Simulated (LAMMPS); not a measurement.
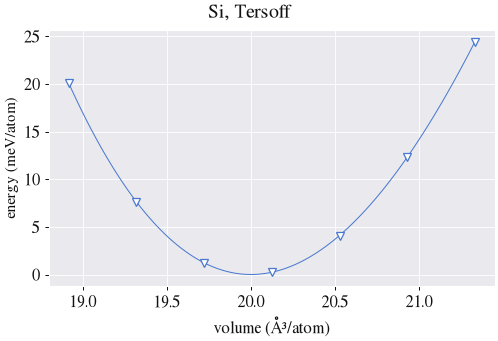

The picture above shows the energy against volume for Si, space group P6_3/mmc (No. 194).

Starting cell:
```
Si
1.0
     3.83132    0.00000    0.00000
    -1.91566    3.31802    0.00000
     0.00000    0.00000    6.33262
Si
4
Cartesian
  1.9157 1.1060 5.9336
  0.0000 2.2120 2.7673
  1.9157 1.1060 3.5653
  0.0000 2.2120 0.3990
```

Method: interatomic potential or force field; energies at scaled volumes of the given cell, shape and fractions fixed unless a setting frees them, counted from the fit's minimum, third-order Birch-Murnaghan fit (LAMMPS 22 Jul 2025 update 4).

```
   setting                    value
    method                  Tersoff
potentials  SiC_Erhart Albe.tersoff
```

From this curve and the settings, what does the calculation give for the pressure at the same points?

The pressure falls from 6.24 GPa at volume 18.92 Å³/atom to −5.54 GPa at 21.33 Å³/atom, and changes sign near 20.01 Å³/atom.

```
volume (Å³/atom)  pressure (GPa)
           18.92            6.24
           19.32            3.71
           19.72            1.43
           20.13           -0.61
           20.53           -2.43
           20.93           -4.07
           21.33           -5.54
```

Keep in mind: shape and atomic fractions are frozen while scaling, which makes layered, chain and framework solids too stiff.

Time and hardware: the LAMMPS run behind this took 0.09 s (wall time) on one thread of Arm Neoverse V1. Command: `lmp -in in.lammps -log none -nocite`. The host was shared with other jobs.
